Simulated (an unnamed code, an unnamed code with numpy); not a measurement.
# Carriers in Al2O3, part 3 of 3

How do electrons and holes move in Al2O3? Find the band edges, their curvature and the transport coefficients against doping.

unnamed code; DFT PBEsol, scalar-relativistic, plane waves, PAW; PAW set soft_1.

So far. Step 5 (Band mesh and path): On this path the gap is indirect, 5.83 eV, with the valence top between Γ and T and the conduction bottom at Γ. The least direct gap is 5.85 eV. Step 8 (Curvature at the band edges): The refined gap is 5.819 eV, 14 meV under the value on the ground-state mesh, which misses an extremum.

**9. Transport from the interpolated bands (continued)**

Rigid bands, constant relaxation time; rows that the mesh does not resolve are left out; y agrees with x. Transport, by row, the first 40 of 47 rows:

```tsv
T (K)	doping (cm^-3, + holes)	mu - E_VBM (eV)	S x (uV/K)	S z (uV/K)	sigma/tau x (1/(Ω m s))	sigma/tau z (1/(Ω m s))	kappa_e/tau x (W/(m K s))	kappa_e/tau z (W/(m K s))	S² sigma/tau x (W/(m K² s))	S² sigma/tau z (W/(m K² s))	R_H, B along z (cm³/C)	Lorenz number (1e-8 V²/K²)	conductivity mass (m_e)	minority/majority carriers	mean S with tau ~ 1/DOS (uV/K)
300	-1.00e21	6.617	-13.3	-12.8	5.44e19	4.95e19	4.02e14	3.64e14	9.66e9	8.11e9	-0.00627	2.46	0.534	6.10e-112	-4.4
300	-3.00e20	6.207	-27.9	-27.7	1.92e19	1.77e19	1.39e14	1.27e14	1.50e10	1.35e10	-0.0208	2.4	0.453	1.60e-104	-14.7
300	-1.00e20	6.011	-55.1	-55.1	6.87e18	6.28e18	4.76e13	4.35e13	2.09e10	1.91e10	-0.0624	2.31	0.422	9.50e-101	-34.6
300	-3.00e19	5.901	-111	-110.8	2.14e18	1.95e18	1.36e13	1.24e13	2.64e10	2.40e10	-0.208	2.12	0.407	2.20e-98	-77.1
300	-3.00e18	5.805	-280	-280.2	2.18e17	2.00e17	1.24e12	1.13e12	1.71e10	1.57e10	-2.08	1.9	0.398	9.00e-96	-233.1
300	-1.00e18	5.774	-372.1	-372.4	7.30e16	6.66e16	4.10e11	3.72e11	1.01e10	9.24e9	-6.25	1.87	0.398	9.00e-95	-323.5
300	-1.00e17	5.713	-569.2	-569.7	7.30e15	6.66e15	4.08e10	3.70e10	2.37e9	2.16e9	-62.5	1.86	0.397	9.50e-93	-519.9
300	1.00e17	0.2355	988.4	1001	9.04e14	7.76e14	4.23e9	3.68e9	8.83e8	7.77e8	77.4	1.57	3.27	9.60e-93	966.1
300	1.00e18	0.1759	789.9	802.5	9.04e15	7.76e15	4.23e10	3.68e10	5.64e9	5.00e9	7.75	1.57	3.27	9.60e-95	767.7
300	3.00e18	0.1475	695.3	707.8	2.71e16	2.33e16	1.27e11	1.10e11	1.31e10	1.17e10	2.58	1.57	3.27	1.10e-95	673.1
300	1.00e19	0.1163	591.6	604.1	9.03e16	7.76e16	4.23e11	3.68e11	3.16e10	2.83e10	0.775	1.57	3.27	9.50e-97	569.4
300	3.00e19	0.0877	497	509.5	2.71e17	2.33e17	1.27e12	1.11e12	6.69e10	6.04e10	0.259	1.57	3.28	1.10e-97	474.9
300	1.00e20	0.056	393.7	405.9	9.00e17	7.76e17	4.24e12	3.71e12	1.39e11	1.28e11	0.078	1.58	3.28	9.20e-99	371.8
300	3.00e20	0.0257	300.2	311.7	2.68e18	2.33e18	1.28e13	1.13e13	2.41e11	2.26e11	0.0263	1.6	3.3	9.50e-100	278.9
300	1.00e21	-0.012	200.5	210	8.70e18	7.78e18	4.38e13	3.91e13	3.50e11	3.43e11	0.0082	1.68	3.36	6.60e-101	180.5
600	-1.00e21	6.614	-26.4	-26.2	5.44e19	4.95e19	7.86e14	7.15e14	3.78e10	3.41e10	-0.00625	2.41	0.534	7.00e-56	-9.9
600	-3.00e20	6.201	-54.5	-54.4	1.90e19	1.75e19	2.64e14	2.41e14	5.65e10	5.17e10	-0.0208	2.3	0.456	6.80e-52	-30.4
600	-1.00e20	5.999	-103.4	-103.7	6.78e18	6.20e18	8.66e13	7.93e13	7.25e10	6.66e10	-0.0625	2.13	0.428	1.00e-49	-70.1
600	-3.00e19	5.876	-182.7	-182.8	2.10e18	1.92e18	2.47e13	2.26e13	6.99e10	6.40e10	-0.208	1.96	0.415	3.70e-48	-139.5
600	-1.00e19	5.8	-268.8	-268.8	7.06e17	6.45e17	8.00e12	7.33e12	5.10e10	4.66e10	-0.625	1.89	0.411	4.80e-47	-221.3
600	-3.00e18	5.731	-369.3	-369.4	2.13e17	1.94e17	2.37e12	2.17e12	2.90e10	2.65e10	-2.08	1.86	0.409	6.10e-46	-320
600	-1.00e18	5.672	-463.1	-463.1	7.09e16	6.48e16	7.88e11	7.21e11	1.52e10	1.39e10	-6.25	1.85	0.409	5.70e-45	-413.1
600	-1.00e17	5.552	-661	-661.1	7.10e15	6.48e15	7.87e10	7.20e10	3.10e9	2.83e9	-62.5	1.85	0.409	5.80e-43	-610.9
600	1.00e17	0.5233	1058	1068	7.89e14	7.38e14	6.12e9	6.35e9	8.83e8	8.43e8	87.5	1.34	3.65	5.80e-43	1036
600	1.00e18	0.4042	859	869.8	7.89e15	7.38e15	6.12e10	6.35e10	5.82e9	5.59e9	8.75	1.34	3.65	5.80e-45	837.2
600	3.00e18	0.3474	764.4	775.1	2.37e16	2.22e16	1.84e11	1.91e11	1.38e10	1.33e10	2.92	1.34	3.65	6.40e-46	742.5
600	1.00e19	0.2851	660.6	671.4	7.89e16	7.38e16	6.12e11	6.35e11	3.44e10	3.33e10	0.876	1.34	3.65	5.80e-47	638.8
600	3.00e19	0.2281	566	576.7	2.37e17	2.22e17	1.84e12	1.91e12	7.58e10	7.37e10	0.292	1.34	3.65	6.40e-48	544.2
600	1.00e20	0.1653	462.3	473	7.88e17	7.38e17	6.12e12	6.36e12	1.68e11	1.65e11	0.0877	1.34	3.65	5.70e-49	440.6
600	3.00e20	0.107	367.9	378.6	2.35e18	2.21e18	1.84e13	1.92e13	3.19e11	3.17e11	0.0293	1.35	3.67	6.20e-50	346.3
600	1.00e21	0.0394	265.1	275.5	7.73e18	7.32e18	6.14e13	6.47e13	5.43e11	5.56e11	0.00891	1.37	3.71	5.00e-51	243.9
900	-1.00e21	6.607	-39.4	-39.2	5.41e19	4.92e19	1.15e15	1.04e15	8.41e10	7.58e10	-0.00626	2.36	0.537	4.40e-37	-15.5
900	-3.00e20	6.191	-79.9	-79.6	1.88e19	1.72e19	3.73e14	3.41e14	1.20e11	1.09e11	-0.0209	2.2	0.462	3.20e-34	-47.1
900	-1.00e20	5.979	-142.1	-142.3	6.66e18	6.09e18	1.21e14	1.11e14	1.35e11	1.23e11	-0.0626	2.02	0.435	1.40e-32	-101.6
900	-3.00e19	5.835	-230.8	-231	2.05e18	1.87e18	3.51e13	3.21e13	1.09e11	1.00e11	-0.209	1.9	0.425	3.10e-31	-183.9
900	-1.00e19	5.734	-320.7	-320.8	6.88e17	6.29e17	1.15e13	1.05e13	7.08e10	6.48e10	-0.626	1.86	0.421	3.40e-30	-271.1
900	-3.00e18	5.635	-422.6	-422.8	2.07e17	1.89e17	3.43e12	3.14e12	3.70e10	3.38e10	-2.09	1.84	0.42	4.10e-29	-372.1
900	-1.00e18	5.548	-516.8	-516.9	6.91e16	6.32e16	1.14e12	1.05e12	1.85e10	1.69e10	-6.26	1.84	0.42	3.70e-28	-466
900	-1.00e17	5.369	-715	-715.1	6.91e15	6.32e15	1.14e11	1.04e11	3.53e9	3.23e9	-62.6	1.84	0.42	3.80e-26	-664
900	1.00e17	0.829	1089	1103	6.86e14	6.79e14	6.24e9	7.29e9	8.13e8	8.26e8	93.9	1.07	4.12	3.80e-26	-
```

Mean of the diagonal. The Seebeck coefficient by p-type doping:

```tsv
p-type doping (cm^-3)	300 K (μV/K)	600 K (μV/K)	900 K (μV/K)
1.0e17	992	1061	1093
1.0e18	794	863	895
3.0e18	700	768	800
1.0e19	596	664	697
3.0e19	501	570	602
1.0e20	398	466	498
3.0e20	304	372	404
1.0e21	204	269	300
```

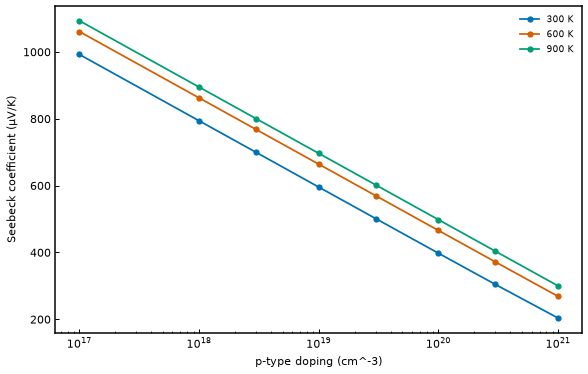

Seebeck coefficient against p-type doping.

The density of states has structure finer than the step of the table below, so its rows give means over 0.5 eV, whole bins alone (the curve runs from -1.5 to 7.3 eV). Peaks (eV: height): -0.90: 12.5, -0.74: 10.9, -0.26: 11.8.

Density of states against energy, zero at the valence-band maximum; means over each step:

```tsv
energy (eV)	density of states (states/eV/cell)
-1.0	10.0
-0.5	7.53
0.0	3.34
0.5	0
1.0	0
1.5	0
2.0	0
2.5	0
3.0	0
3.5	0
4.0	0
4.5	0
5.0	0
5.5	0
6.0	0.0641
6.5	0.171
7.0	0.291
```

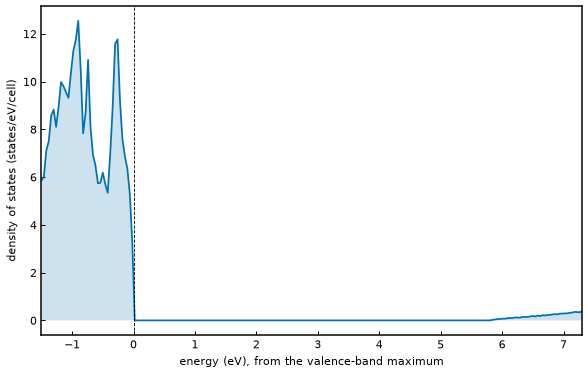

Density of states, plotted against energy.

Settings: bands on 12×12×12 points, 1571 star functions (5 a point), sums on 63×63×63; no shift of the gap.

The thermal density-of-states mass of electrons, 0.39 mₑ, agrees with 0.39 mₑ from the curvature and the valley count.

**10. Summary of results**

```yaml
gap: 5.819 eV, indirect
valence_band_maximum: k = (0.11, 0.21, 0.17)
conduction_band_minimum: Γ
electron_masses_m: 0.376, 0.376, 0.41
hole_masses_m: 0.887, 3.23, 6
hole_valleys: 6
seebeck_coefficient_at_300_k_p_type_1e19_cm_minus3_x_y_z: 592, 592, 604 µV/K
```

In words: Al2O3 has an indirect gap of 5.82 eV at this level, from k = (0.11, 0.21, 0.17) to Γ, with conductivity masses of 0.39 mₑ (from the curvature) for electrons and 1.9 mₑ for holes. The conduction valley is nearly isotropic. At 1e20 cm⁻³ and 300 K the power factor over τ is larger for holes, by a factor of 6.7; equal relaxation times are assumed, which favours heavy bands. Between 1e17 and 1e18 cm⁻³ the Seebeck coefficient of holes falls by 198 µV/K, the (k/e) ln 10 = 198 µV/K a decade of a non-degenerate gas. At 300 K and 1e18 cm⁻³ the holes give a Lorenz number of 1.57e-8 V²/K², against 1.86e-8 for one parabolic band: bands that are flat along one direction or narrow against kT pull it down (1.49e-8 in two dimensions). Semilocal functionals usually give gaps that are too small, and light masses that are too light along with them. The PAW files were made for PBE, whichever functional acts on the valence electrons.

Measured cost of this study's runs, whether or not they are used above (unnamed code, PBEsol, Al2O3, 10 atoms, k-mesh 6×6×6, cutoff 600 eV), all on 8 threads of Arm Neoverse V1, shared host:

| run | dense mesh | runs | wall time |
| --- | --- | --- | --- |
| SCF | – | 1 | 1.8 s |
| cell relaxation | – | 2 | 5 to 9.4 s each |
| SCF, dense-mesh levels and bands, from a saved state | 12×12×12 | 1 | 11 s |
| SCF and states at listed k-points, from a saved state | – | 3 | 2.1 to 4.7 s each |

Each time is that of one step. Some steps read the files of earlier runs, which need not all be listed here.

[Launcher and loader lines and one remark on files are left out of these logs.]

[Logs are printed without paths, hosts, clocks, repeated set-up lines and the standing remarks that a program may print on its own settings, such as how far it seeks lower states.]

[Hosts, paths, dates, database ids (printed as entryN), source tags and the programs' standing remarks are cut or masked in the printed files.]
